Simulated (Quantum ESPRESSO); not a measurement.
# Infrared spectrum of CsH from first principles

CsH (space group Pm3̄m, No. 221), with a = 3.637 Å. The modes were computed with LDA in Quantum ESPRESSO (a plane-wave cutoff of 1007 eV and 6 × 6 × 6 k-points), at the computed lattice constants. Each line is drawn with a width of 12 cm⁻¹, chosen for the plot; the lines are those of transverse modes, and the longitudinal ones of polar modes lie higher.

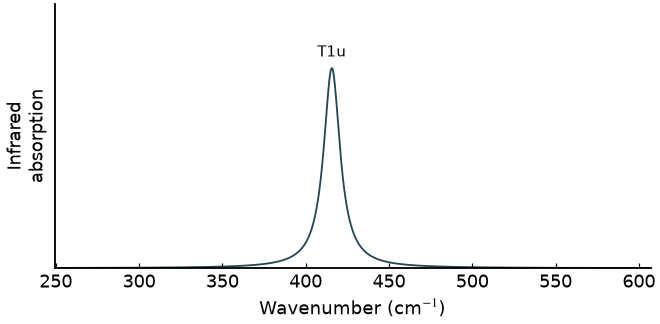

With two atoms in the primitive cell there are 3 optical modes. The two transverse ones lie at 415.7 cm⁻¹; the longitudinal one is lifted by its electric field.

The structure is taken as given: this run doesn't tell whether it is the form that the compound takes at room conditions.

Measured cost of this study's runs, whether or not they are used above (LDA, CsH, 2 atoms, k-mesh 6×6×6, cutoff 74 Ry), on shared hosts:

| program | run | hardware | wall time |
| --- | --- | --- | --- |
| Quantum ESPRESSO's pw.x | SCF | 2 MPI ranks of Intel Xeon Platinum 8488C (Sapphire Rapids) | 6 s |
| Quantum ESPRESSO's ph.x | phonons by linear response | 2 MPI ranks of Intel Xeon Platinum 8488C (Sapphire Rapids) | 2.4 min |
| Quantum ESPRESSO's dynmat.x | zone-centre modes, IR and Raman | 1 thread of Intel Xeon Platinum 8488C (Sapphire Rapids) | 0.67 s |

Each time is that of one step. Some steps read the files of earlier runs, which need not all be listed here.

[This study's Quantum ESPRESSO runs used a patched development version (8.0dev).]
